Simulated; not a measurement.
# GeH (quartet): trial inputs and their diagnosis at distance Ge1–H2 = 2.871 Å

2 inputs are run for GeH (quartet) as typed; the log has to tell whether the result can be used and what must change.

Program: an electronic-structure code, Gaussian basis. Level of theory: the settings change from run to run. These are calculated values, not measurements.

18 further runs of the same task are left out: 2 for a mislabelled method, 10 that didn't finish, 6 set aside as unsound or not needed.

## (1) The geometry

The geometry derives from a PBE0/def2-TZVP stationary point (not a proven minimum). One bond is set to the value named and the two fragments are kept rigid. No spin-orbit coupling is included. The filled d shell of Ge may be among the frozen orbitals whatever the setting's name suggests; the logs give the count.

2 atoms, charge 0, spin multiplicity 4.

Atoms are counted from 1 here; the program's logs count them from 0.

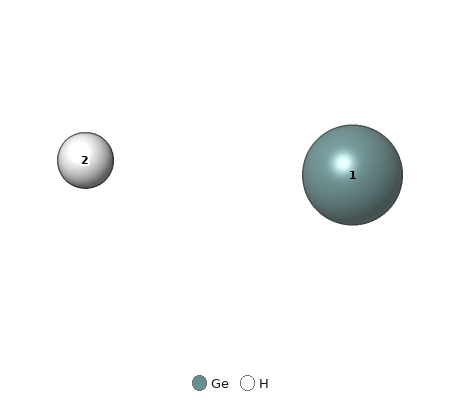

The structure; germanium teal, hydrogen white; atoms are numbered from 1 in the order of the file.

As a file:

```xyz
2
GeH
Ge    0.0000    0.0000    0.0000
H     0.0000    0.0000    2.8710
```

## (2) Attempt 1

File in.yaml:

```yaml
crystal:
  periodic: [false, false, false]
  atoms:
    - {symbol: Ge, position_ang: [0.000000, 0.000000, 0.000000]}
    - {symbol: H, position_ang: [0.000000, 0.000000, 2.871000]}
basis:
  gaussian: {orbitals: "6-31G*"}
magnetization: {spin_polarized: false, initial_magnetization: 3}
correlation: {method: sc_nevpt2, electrons: all, active_space: {window: {electrons: 5, orbitals: 5}, states: [{multiplicity: 4, weights: [1, 1, 1, 1, 1, 1, 1, 1, 1, 1, 1, 1, 1, 1, 1, 1, 1, 1, 1, 1, 1, 1, 1, 1, 1, 1, 1, 1, 1, 1]}]}}
```

Run with:

```bash
> dft run in.yaml --threads 1 --pin off --events-out ev --progress --plain --max-ram 2393MiB
```

Output:

```text
Functional definition: HF
  name "HF"
  cite "Fock, Z. Phys. 61, 126 (1930) doi:10.1007/BF01340294"
  parent pbe
  exchange = exact_x
  correlation = 0
542 factors; integrals over basis functions are off by at most 5.2e-8 eV
mean field evaluation 1: about -56477.1430 eV, gradient 6.4e0 eV
mean field evaluation 2: about -56477.1469 eV, gradient 6.3e0 eV
mean field evaluation 4: about -56478.1432 eV, gradient 5.3e-1 eV
mean field evaluation 8: about -56478.1441 eV, gradient 3.2e-5 eV
mean field evaluation 16: about -56477.7981 eV, gradient 1.2e-3 eV
mean field evaluation 32: about -56478.1441 eV, gradient 4.9e-2 eV
mean field evaluation 64: about -56477.7981 eV, gradient 1.8e-3 eV
mean field -56478.14408536 eV, -2075.5335128760 hartree, gradient 7.9e-6 eV, S^2 3.750000; 9 other end points of the search recorded, 0 dependent functions left out
reference -56478.14408536 eV, -2075.5335128760 hartree; 18, 15 occupied and 19, 22 virtual orbitals, 542 factors
Error: 30 states are sought, and the space of determinants holds 24 states of this symmetry and spin
```

Wall time 0.66 s (1 thread of AMD EPYC 9R14, shared host).

**Diagnosis.** The run stopped with an error. The list of states asked for (weights, spin or count) can't be met. Cure: mend what the message names.

## (3) Attempt 2

File in.yaml:

```yaml
crystal:
  periodic: [false, false, false]
  atoms:
    - {symbol: Ge, position_ang: [0.000000, 0.000000, 0.000000]}
    - {symbol: H, position_ang: [0.000000, 0.000000, 2.871000]}
basis:
  gaussian: {orbitals: def2-TZVP}
magnetization: {spin_polarized: false, initial_magnetization: 3}
correlation: {active_space: {window: {electrons: 5, orbitals: 5}, states: [{multiplicity: 4, weights: [1, 1, 1, 1, 1, 1, 1, 1, 1, 1, 1, 1, 1, 1, 1, 1, 1, 1, 1, 1, 1, 1, 1, 1, 1, 1, 1, 1, 1, 1]}]}}
```

Launched as before.

Output:

```text
Functional definition: HF
  name "HF"
  cite "Fock, Z. Phys. 61, 126 (1930) doi:10.1007/BF01340294"
  parent pbe
  exchange = exact_x
  correlation = 0
564 factors; integrals over basis functions are off by at most 2.6e-7 eV
mean field evaluation 1: about -56484.9413 eV, gradient 6.3e0 eV
mean field evaluation 2: about -56484.9430 eV, gradient 6.3e0 eV
mean field evaluation 4: about -56485.8751 eV, gradient 6.6e-1 eV
mean field evaluation 8: about -56485.8757 eV, gradient 2.8e-4 eV
mean field evaluation 16: about -56485.5514 eV, gradient 2.9e-6 eV
mean field evaluation 32: about -56485.8745 eV, gradient 1.9e-1 eV
mean field -56485.87574452 eV, -2075.8176461093 hartree, gradient 2.4e-6 eV, S^2 3.750000; 7 other end points of the search recorded, 0 dependent functions left out
reference -56485.87574452 eV, -2075.8176461093 hartree; 18, 15 occupied and 36, 39 virtual orbitals, 564 factors
Error: 30 states are sought, and the space of determinants holds 24 states of this symmetry and spin
```

Wall time 0.69 s (1 thread of AMD EPYC 9R14, shared host).

Diagnosis: The run stopped with an error. The list of states asked for (weights, spin or count) can't be met. Fix: mend what the message names.

## (4) Summary

| attempt | level | ended | cause | time |
| --- | --- | --- | --- | --- |
| 1 | NEVPT2(5,5)/6-31G* | stopped by an error | the list of states asked for (weights, spin or count) can't be met | 0.66 s |
| 2 | CASSCF(5,5)/def2-TZVP | stopped by an error | the list of states asked for (weights, spin or count) can't be met | 0.69 s |

2 stopped by an error.
